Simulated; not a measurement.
# Simulated XPS, UPS and emission spectra of RbBr, part 3 of 4

Aim: the valence spectrum of RbBr from He I to hard X-rays, and which orbitals make each feature.

DFT, PBE, plane-wave PAW, default files, scalar-relativistic (the session's first sound run).

So far. Step 2 (The base run): At this level the gap is 4.36 eV on the path.

The database entry behind the starting cell differs from later determinations by our own check (about 0.5 % short), so it need not match the best structure at ambient conditions.

**5. With r²SCAN**

This step: DFT, r2SCAN, plane-wave PAW, default files, scalar-relativistic.

The run is repeated with r²SCAN on the same cell, to see how much the levels hang on the functional.

Contents of input.yaml:

```yaml
crystal:
  lattice:
    - [0.0, 3.427, 3.427]
    - [3.427, 0.0, 3.427]
    - [3.427, 3.427, 0.0]
  atoms:
    - { symbol: Rb, position: [0.0, 0.0, 0.0] }
    - { symbol: Br, position: [0.5, 0.5, 0.5] }
kpoints:
  mp_grid: { grid: [8, 8, 8] }
  band_path:
    path:
      - [[0.0, 0.0, 0.0], [0.5, 0.0, 0.5], [0.625, 0.25, 0.625]]
      - [[0.375, 0.375, 0.75], [0.0, 0.0, 0.0], [0.5, 0.5, 0.5], [0.5, 0.25, 0.75], [0.5, 0.0, 0.5]]
    npoints: 15
scf:
  occupations: { method: fermi_dirac, width: 0.02 }
  n_extra_bands: 8
hamiltonian:
  xc: r2scan
  pseudopotentials: { kind: paw }
output:
  forces: true
  stress: true
  dos:
    projected: true
    de: 0.05
    e_range: [-36, 12]
    nscf_kmesh: { grid: [12, 12, 12] }
  fatbands: true
```

Started as:

```console
$ dft run input.yaml --threads 2 --pin off --max-ram 4096MiB --backend cpu --events-out ev --progress --plain --runs-dir out
```

Numbers of over 12 decimals in the logs are rounded to 6 here.

The log of the run:

```text
[...]
Crystal: 2 atoms, lattice volume = 80.496 Å³
Basis set: ecut = 500 eV, 2085 PW (Γ), exchange–correlation on 144×144×144 points (64 copies of the dense FFT grid, shifted against one another)
Bands: 16, of which v1, the nominal top of the filled ones, is band 8 counted from 1 (7 counted from 0)
Symmetry: 48 space group operations
[...]
k-points: 29 of 512
[...]
SCF iter   1: F=—  HF=-6074.812623 eV  |F-HF|=—  |Δ(HF+E_count)|=         —  Δρ=2.51e-3  dr2=2.44e-3  dr2_τ=2.85e-3  ethr=1.77e-3  ⟨swp⟩=9.2  Hψ=3260  notcnv=0
[...]
SCF iter   6: F=-6074.829311 eV  HF=-6074.829311 eV  |F-HF|=1.11e-9  |Δ(HF+E_count)|=   3.81e-8  Δρ=2.20e-6  dr2=1.48e-9  dr2_τ=1.30e-9  ethr=1.46e-10  ⟨swp⟩=9.0  Hψ=2502  notcnv=0
SCF 1 converged in 6 iterations: F = -6074.829311 eV  dr2 = 1.48e-9
[...]
SCF converged after 6 iterations
Free energy (F): -6074.829311 eV
[...]
Internal energy: -6074.829311 eV  (E = F + TS)
E sigma→0 (E₀):  -6074.829311 eV
Fermi energy:    3.319058 eV
[...]
--- Stress (GPa, compression-positive) ---
        0.475079      -0.000000      -0.000000
        0.000000       0.475079      -0.000000
        0.000000      -0.000000       0.475079
  P = ⅓ Tr σ = 0.4751 GPa (4.751 kbar)
--- Band table (eV; the first three rows and the last of 29) ---
  k-point 0: bands = [... 4 lower, -7.8860, 0.8147, 0.8147, 0.8147, 5.7847, 8.6964, 8.6964, 8.6964, ... 4 higher]
  k-point 1: bands = [... 4 lower, -7.8778, 0.6380, 0.7603, 0.7603, 6.1577, 8.5632, 8.8896, 8.8896, ... 4 higher]
  k-point 2: bands = [... 4 lower, -7.8582, 0.2714, 0.6345, 0.6345, 7.0375, 8.4867, 9.4471, 9.4471, ... 4 higher]
  k-point 28: bands = [... 4 lower, -7.8641, 0.3344, 0.4639, 0.4639, 8.3888, 8.3888, 9.9517, 10.2544, ... 4 higher]
```

Run time: 9.9 s. Hardware: 2 threads of Arm Neoverse V1, shared host; peak memory 0.53 GiB; 19 s of CPU time.

Numbers from this step:

| Item | Value |
| --- | --- |
| free energy | -6074.8293 eV |
| Fermi energy | 3.319 eV |
| pressure | 0.4751 GPa |
| gap on the k-mesh | 4.970 eV |
| share of occupied states in no projected shell | 0.0029 of the occupied states in the window |
| gap on the path | 4.97 eV |
| least direct gap on the path | 4.97 eV |

The electronic bands at the labelled points (eV, zero at the valence-band maximum; v1 is the highest filled band, c1 the lowest empty one):

```
    point     v4     v3     v2     v1    c1
        Γ  -8.70   0.00   0.00   0.00  4.97
        X  -8.77  -0.48  -0.16  -0.16  6.06
        U  -8.73  -0.48  -0.42  -0.26  6.82
jump to K  -8.73  -0.48  -0.42  -0.26  6.82
        Γ  -8.70   0.00   0.00   0.00  4.97
        L  -8.64  -0.97  -0.35  -0.35  7.29
        W  -8.68  -0.48  -0.35  -0.35  7.57
        X  -8.77  -0.48  -0.16  -0.16  6.06
```

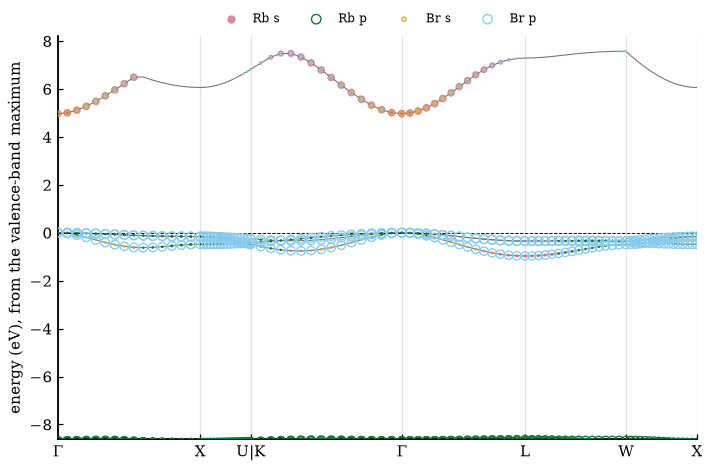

Electronic bands along the path; dots are coloured as in the legend, and their area grows with the weight.

The DOS has structure finer than the step of the table below, so its rows give means over 2 eV, whole bins alone (the curve runs from -26.7 to 11.5 eV). Peaks (eV: height): total -25.2: 20, -12.6: 14.0, -8.8: 33.1, -0.3: 15.6; Rb 4p -8.8: 32.6; Br 4p -0.7: 5.41, -0.3: 15.3; Br 4s -12.6: 13.0; Rb 5s -12.6: 0.795, -0.7: 0.466, 7.4: 0.661, 8.0: 1.01.

* holds the states left over by the projection beside any projected weight of its own. DOS against E, zero at the valence-band maximum; means over each step; values in states/eV/cell:

```
E (eV)    total   Rb 4p    Br 4p    Br 4s    Rb 5s  Rb 5p*  Rb 4s
   -14        0       0        0        0        0       0      0
   -12    1.000  0.0154   2.6e-4    0.921   0.0624       0      0
   -10        0       0        0        0        0       0      0
    -8     3.00    2.95   0.0271   0.0195  0.00492  3.2e-4      0
    -6        0       0        0        0        0       0      0
    -4        0       0        0        0        0       0      0
    -2  0.00410       0  0.00349        0   5.8e-4  2.0e-5      0
     0     3.00       0     2.87  0.00288   0.0751  0.0517      0
     2        0       0        0        0        0       0      0
     4   1.8e-4       0        0   3.6e-5   1.4e-4       0      0
     6    0.554       0   0.0169   0.0306    0.187   0.320      0
     8     1.71       0   0.0461   0.0211    0.445    1.20      0
    10     3.19       0   0.0170  0.00146    0.124    3.05      0
```

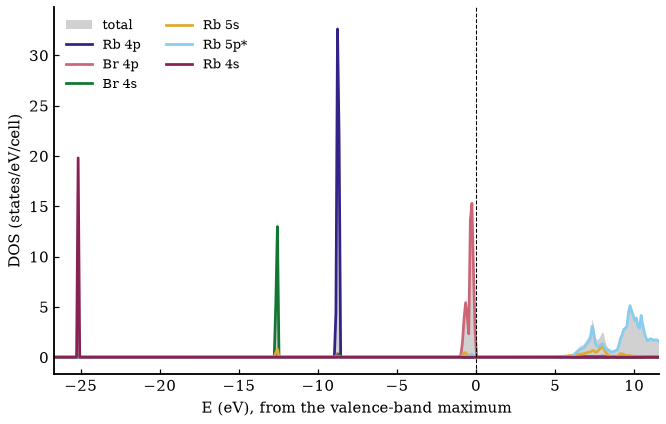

DOS against E.

This run's widths, added to any smearing of the DOS itself: Gaussian 0.1 eV, Lorentzian 0.2 eV plus 0.05 an eV of depth. Intensity against binding energy, zero at the valence-band maximum; values in % of the maximum within 13 eV:

```
binding energy (eV)  21.2 eV  60 eV  1486.7 eV  2984.3 eV  9251.7 eV
                  0     31.0   22.0       29.2       27.7       25.3
                  2    0.929  0.998       1.16       1.15       1.20
                  4    0.176  0.734      0.716      0.742      0.895
                  6   0.0725   1.66       1.59       1.64       1.88
                  8        -   17.3       17.1       17.2       17.6
                 10        -   7.47       6.95       7.22       8.52
                 12        -   16.3       9.42       12.8       29.5
                 14        -   4.26       2.54       3.42       7.68
                 16        -   1.07      0.710      0.917       1.93
                 18        -  0.705      0.489      0.640       1.39
                 20        -  0.815      0.569      0.774       1.79
                 22        -   1.65       1.14       1.61       3.92
                 24        -   8.39       5.77       8.25       20.5
                 26        -   13.6       9.34       13.4       33.3
```

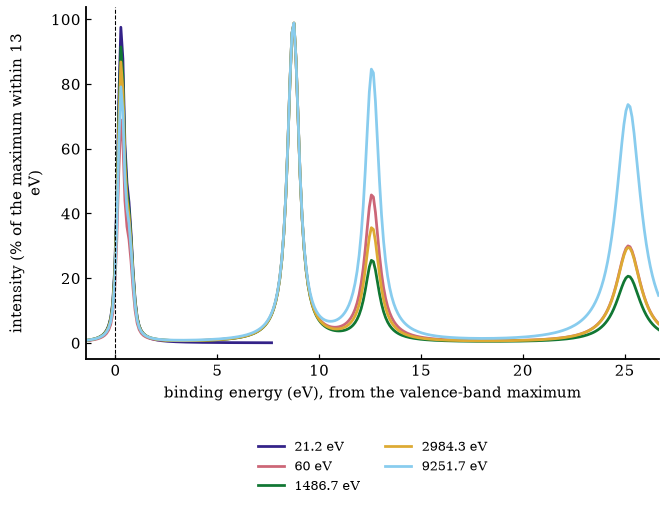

Intensity, plotted against binding energy.

Maxima picked by a test of local sharpness, so broad peaks and shoulders can be missing; peaks within 0.45 eV of a curve's cut are left out. Valence peaks, by row:

```
photon energy (eV)  binding energy (eV)  height (% of the maximum within 13 eV)  main shell  its share (%)
              21.2               0.2877                                     100       Br 4p          99.97
                60                25.19                                   30.05       Rb 4s          99.55
                60                12.59                                   46.16       Br 4s          96.67
                60                8.738                                     100       Rb 4p          97.75
                60               0.2877                                   70.65       Br 4p          99.23
              1487                25.19                                   20.66       Rb 4s          99.48
              1487                12.59                                   25.75       Br 4s          94.92
              1487                8.738                                     100       Rb 4p          98.43
              1487               0.2877                                   93.79       Br 4p          99.58
              2984                25.19                                   29.57       Rb 4s          99.59
              2984                12.59                                   35.93       Br 4s          96.15
              2984                8.738                                     100       Rb 4p          98.05
              2984               0.2877                                   89.03       Br 4p          99.49
              9252                25.19                                   73.82       Rb 4s          99.74
              9252                12.59                                   85.41       Br 4s          97.94
              9252                8.738                                     100       Rb 4p          96.09
              9252               0.2877                                   81.14       Br 4p          99.02
```

Spectra as before, but with a recipe of its own (widths, and in some runs the light), which changes peak heights and what is resolved: Gaussian 0.1 eV, Lorentzian 0.2 eV plus 0.05 times the binding energy, linear light, analyser at 0°, Fermi edge at 300 K; some photon energies differ too.

Side by side:

```
                         quantity  this run  base run  difference
             gap on the path (eV)      4.97    4.3648       0.605
least direct gap on the path (eV)      4.97    4.3648       0.605
           gap on the k-mesh (eV)    4.9700    4.3648       0.605
```

One result that differs is the gap on the k-mesh, 4.97 eV against 4.36 eV.

At this level the gap is 4.97 eV on the path.

**6. With PBEsol**

This step: DFT, PBEsol, plane-wave PAW, default files, scalar-relativistic.

The run is repeated with PBEsol on the same cell, to see how much the levels hang on the functional.

input.yaml: that of step 5 with these lines changed.

```diff
@@ -19,3 +19,3 @@
 hamiltonian:
-  xc: r2scan
+  xc: pbesol
   pseudopotentials: { kind: paw }
```

The log of the run:

```text
[...]
Crystal: 2 atoms, lattice volume = 80.496 Å³
Basis set: ecut = 420 eV, 1591 PW (Γ), exchange–correlation on 72×72×72 points (8 copies of the dense FFT grid, shifted against one another)
Bands: 16, of which v1, the nominal top of the filled ones, is band 8 counted from 1 (7 counted from 0)
Symmetry: 48 space group operations
[...]
k-points: 29 of 512
[...]
SCF iter   1: F=—  HF=-5956.950187 eV  |F-HF|=—  |Δ(HF+E_count)|=         —  Δρ=1.47e-3  dr2=2.75e-3  ethr=1.77e-3  ⟨swp⟩=8.9  Hψ=3155  notcnv=0
[...]
SCF iter   6: F=-5956.950048 eV  HF=-5956.950048 eV  |F-HF|=1.00e-11  |Δ(HF+E_count)|=   1.67e-8  Δρ=3.91e-7  dr2=4.45e-11  ethr=2.93e-11  ⟨swp⟩=7.3  Hψ=2209  notcnv=0
SCF 1 converged in 6 iterations: F = -5956.950048 eV  dr2 = 4.45e-11
[...]
SCF converged after 6 iterations
Free energy (F): -5956.950048 eV
[...]
Internal energy: -5956.950048 eV  (E = F + TS)
E sigma→0 (E₀):  -5956.950048 eV
Fermi energy:    3.249011 eV
[...]
--- Stress (GPa, compression-positive) ---
       -0.057331       0.000000      -0.000000
       -0.000000      -0.057331      -0.000000
        0.000000      -0.000000      -0.057331
  P = ⅓ Tr σ = -0.0573 GPa (-0.573 kbar)
--- Band table (eV; the first three rows and the last of 29) ---
  k-point 0: bands = [... 4 lower, -7.3142, 1.1230, 1.1230, 1.1230, 5.3372, 8.3301, 8.3301, 8.3301, ... 4 higher]
  k-point 1: bands = [... 4 lower, -7.3075, 0.9311, 1.0658, 1.0658, 5.7210, 8.2232, 8.5170, 8.5170, ... 4 higher]
  k-point 2: bands = [... 4 lower, -7.2915, 0.5454, 0.9341, 0.9341, 6.6187, 8.1732, 9.0550, 9.0550, ... 4 higher]
  k-point 28: bands = [... 4 lower, -7.2964, 0.6194, 0.7677, 0.7677, 8.0989, 8.0989, 9.2937, 9.6513, ... 4 higher]
```

The job ended after 5 s (2 threads; peak memory 0.33 GiB).

This step gave:

| Quantity | Value |
| --- | --- |
| free energy | -5956.9500 eV |
| Fermi energy | 3.249 eV |
| pressure | -0.05733 GPa |
| gap on the k-mesh | 4.214 eV |
| share of occupied states in no projected shell | 0.0035 of the occupied states in the window |
| gap on the path | 4.214 eV |
| least direct gap on the path | 4.214 eV |

The electronic bands at the labelled points (eV, zero at the valence-band maximum; v1 is the highest filled band, c1 the lowest empty one):

```
    point     v4     v3     v2     v1    c1    c2
        Γ  -8.44   0.00   0.00   0.00  4.21  7.21
        X  -8.51  -0.48  -0.16  -0.16  5.50  7.02
        U  -8.47  -0.50  -0.42  -0.27  6.24  8.03
jump to K  -8.47  -0.50  -0.42  -0.27  6.24  8.03
        Γ  -8.44   0.00   0.00   0.00  4.21  7.21
        L  -8.39  -1.01  -0.36  -0.36  6.67  7.62
        W  -8.42  -0.50  -0.35  -0.35  6.98  6.98
        X  -8.51  -0.48  -0.16  -0.16  5.50  7.02
```

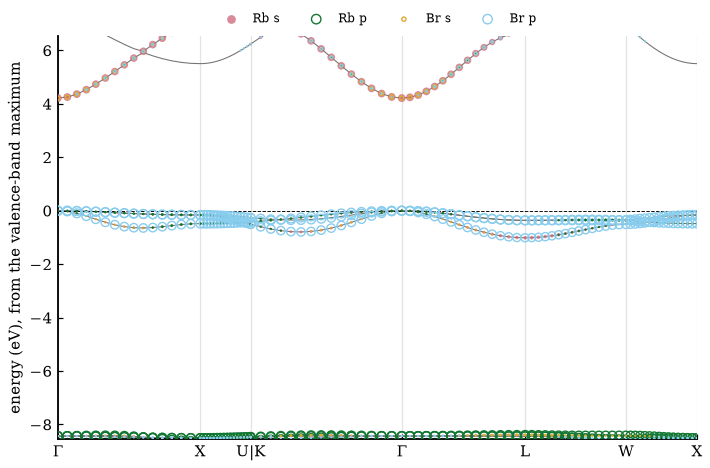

Electronic bands along the path; dots are coloured as in the legend, and their area grows with the weight.

The DOS has structure finer than the step of the table below, so its rows give means over 2.5 eV, whole bins alone (the curve runs from -25.8 to 10.7 eV). Peaks (eV: height): total -24.34: 20, -12.24: 12.6, -8.44: 40.1, -0.34: 19.6; Rb 4p -8.44: 39.4; Br 4p -0.64: 4.82, -0.34: 19.1; Br 4s -12.24: 11.4; Rb 5s -12.24: 0.982, -0.74: 0.512, 6.76: 0.730, 7.36: 1.04.

* holds the states left over by the projection beside any projected weight of its own. DOS against E, zero at the valence-band maximum; means over each step; values in states/eV/cell:

```
E (eV)  total   Rb 4p   Br 4p    Br 4s    Rb 5s  Rb 5p*  Rb 4s
 -15.0      0       0       0        0        0       0      0
 -12.5  0.800  0.0125  2.0e-4    0.738   0.0490       0      0
 -10.0      0       0       0        0        0       0      0
  -7.5   2.40    2.36  0.0231   0.0159  0.00438  4.5e-4      0
  -5.0      0       0       0        0        0       0      0
  -2.5      0       0       0        0        0       0      0
   0.0   2.40       0    2.28  0.00267   0.0674  0.0464      0
   2.5      0       0       0        0        0       0      0
   5.0  0.369       0  0.0151   0.0240    0.148   0.182      0
   7.5   2.05       0  0.0463   0.0169    0.425    1.56      0
```

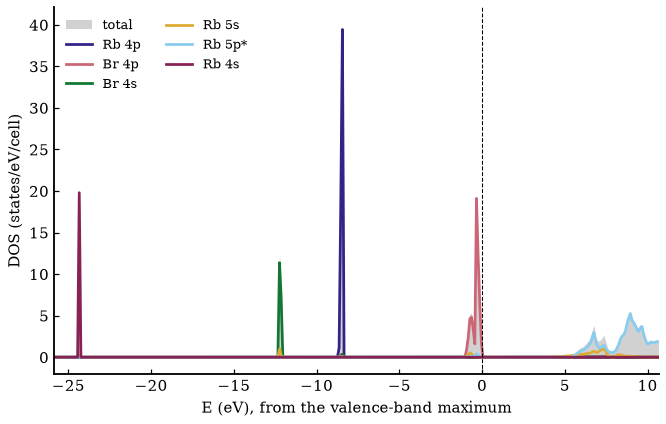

DOS, plotted against E.

Side by side:

```
                         quantity  this run  base run  difference
             gap on the path (eV)    4.2142    4.3648      -0.151
least direct gap on the path (eV)    4.2142    4.3648      -0.151
           gap on the k-mesh (eV)    4.2142    4.3648      -0.151
```

The two runs differ clearly in the gap on the path: 4.21 eV against 4.36 eV.

At this level the gap is 4.21 eV on the path.

**7. Other settings**

This step: DFT, PBE, plane-wave PAW, default files, scalar-relativistic; changed: scf.mixing.preconditioner = "none", scf.mixing.algorithm = "anderson", scf.mixing.beta = 0.05, scf.mixing.ndim = 16.

Some settings are changed to see whether the read-outs move.

Contents of input.yaml:

```yaml
crystal:
  lattice:
    - [0.0, 3.427, 3.427]
    - [3.427, 0.0, 3.427]
    - [3.427, 3.427, 0.0]
  atoms:
    - { symbol: Rb, position: [0.0, 0.0, 0.0] }
    - { symbol: Br, position: [0.5, 0.5, 0.5] }
kpoints:
  mp_grid: { grid: [8, 8, 8] }
scf:
  occupations: { method: fermi_dirac, width: 0.02 }
  n_extra_bands: 8
  mixing: { preconditioner: none, algorithm: anderson, beta: 0.05, ndim: 16 }
hamiltonian:
  xc: pbe
  pseudopotentials: { kind: paw }
output:
  forces: true
  stress: true
  dos:
    projected: true
    de: 0.05
    e_range: [-36, 12]
    nscf_kmesh: { grid: [12, 12, 12] }
```

The log of the run:

```text
[...]
Crystal: 2 atoms, lattice volume = 80.496 Å³
Basis set: ecut = 420 eV, 1591 PW (Γ), exchange–correlation on 72×72×72 points (8 copies of the dense FFT grid, shifted against one another)
Bands: 16, of which v1, the nominal top of the filled ones, is band 8 counted from 1 (7 counted from 0)
Symmetry: 48 space group operations
[...]
k-points: 29 of 512
[...]
SCF iter   1: F=—  HF=-6054.053019 eV  |F-HF|=—  |Δ(HF+E_count)|=         —  Δρ=2.59e-4  dr2=9.24e-5  ethr=1.77e-3  ⟨swp⟩=8.9  Hψ=3161  notcnv=0
[...]
SCF iter   5: F=-6054.053345 eV  HF=-6054.053344 eV  |F-HF|=6.29e-7  |Δ(HF+E_count)|=   1.81e-5  Δρ=1.34e-5  dr2=6.35e-8  ethr=6.25e-10  ⟨swp⟩=8.8  Hψ=2723  notcnv=0
SCF 1 converged in 5 iterations: F = -6054.053345 eV  dr2 = 6.35e-8
[...]
SCF converged after 5 iterations
[...]
Free energy (F): -6054.053345 eV
[...]
Internal energy: -6054.053345 eV  (E = F + TS)
E sigma→0 (E₀):  -6054.053345 eV
Fermi energy:    3.421489 eV
[...]
--- Stress (GPa, compression-positive) ---
        1.001149       0.000000       0.000000
       -0.000000       1.001149       0.000000
        0.000000       0.000000       1.001149
  P = ⅓ Tr σ = 1.0011 GPa (10.011 kbar)
--- Band table (eV; the first three rows and the last of 29) ---
  k-point 0: bands = [... 4 lower, -7.2699, 1.2198, 1.2198, 1.2198, 5.5848, 8.5029, 8.5029, 8.5029, ... 4 higher]
  k-point 1: bands = [... 4 lower, -7.2628, 1.0350, 1.1640, 1.1640, 5.9626, 8.4065, 8.6886, 8.6886, ... 4 higher]
  k-point 2: bands = [... 4 lower, -7.2458, 0.6601, 1.0352, 1.0352, 6.8536, 8.3697, 9.2235, 9.2235, ... 4 higher]
  k-point 28: bands = [... 4 lower, -7.2513, 0.7281, 0.8732, 0.8732, 8.3029, 8.3029, 9.4865, 9.8404, ... 4 higher]
```

Run time: 3.1 s. Hardware: 2 threads; peak memory 0.33 GiB.

Numbers from this step:

* free energy: -6054.0533 eV
* Fermi energy: 3.421 eV
* pressure: 1.001 GPa
* gap on the k-mesh: 4.365 eV
* share of occupied states in no projected shell: 0.0033 of the occupied states in the window

This run's widths, added to any smearing of the DOS itself: Gaussian 0.3 eV, Lorentzian 0.1 eV plus 0.03 an eV of depth. Intensity against binding energy, zero at the valence-band maximum; values in % of the maximum within 13 eV:

```
binding energy (eV)  21.2 eV  150 eV  1486.7 eV  5414.7 eV  9251.7 eV
                0.0     35.2    25.8       24.0       22.2       21.5
                2.5    0.279   0.353      0.334      0.340      0.352
                5.0   0.0561   0.436      0.426      0.454      0.481
                7.5        -    4.35       4.33       4.39       4.45
               10.0        -    2.42       2.36       2.62       2.85
               12.5        -    13.6       11.4       20.0       27.7
               15.0        -   0.383      0.339      0.522      0.686
               17.5        -   0.213      0.190      0.299      0.398
               20.0        -   0.291      0.257      0.442      0.612
               22.5        -    1.23       1.07       1.96       2.77
               25.0        -    8.57       7.47       13.8       19.5
```

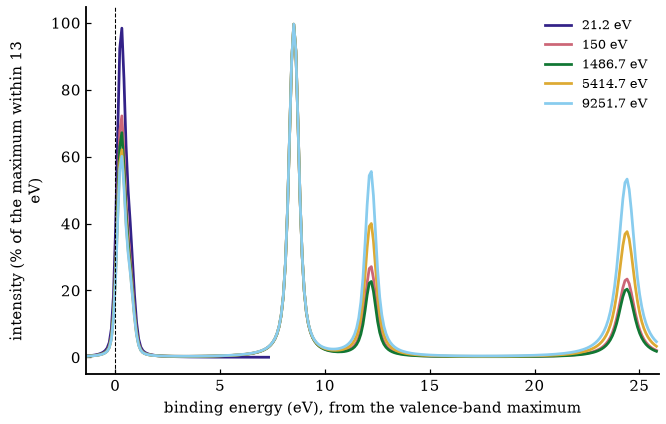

Intensity against binding energy.

Spectra as before, but with a recipe of its own (widths, and in some runs the light), which changes peak heights and what is resolved: Gaussian 0.3 eV, Lorentzian 0.1 eV plus 0.03 times the binding energy, unpolarised light, analyser at 45°, Fermi edge at 77 K; some photon energies differ too.

Side by side:

```
              quantity  this run  base run  difference
gap on the k-mesh (eV)    4.3650    4.3648      1.5e-4
```

The gap on the k-mesh moves by 0.00 eV at most against the base run, and the converged energy is the same to the last digits.

[end of part 3 of 4]

[Logs are printed without paths, hosts, clocks, repeated set-up lines and the standing remarks that a program may print on its own settings, such as how far it seeks lower states.]

[Hosts, paths, dates, database ids (printed as entryN), source tags and the programs' standing remarks are cut or masked in the printed files.]

[Maps of the electrostatic potential energy from the program leave out the sawtooth potential of an applied field or a dipole correction, so their vacuum need not be flat; work functions include it.]

[Peak lists hold at most the 14 tallest peaks of each spectrum; further lines can be left out.]
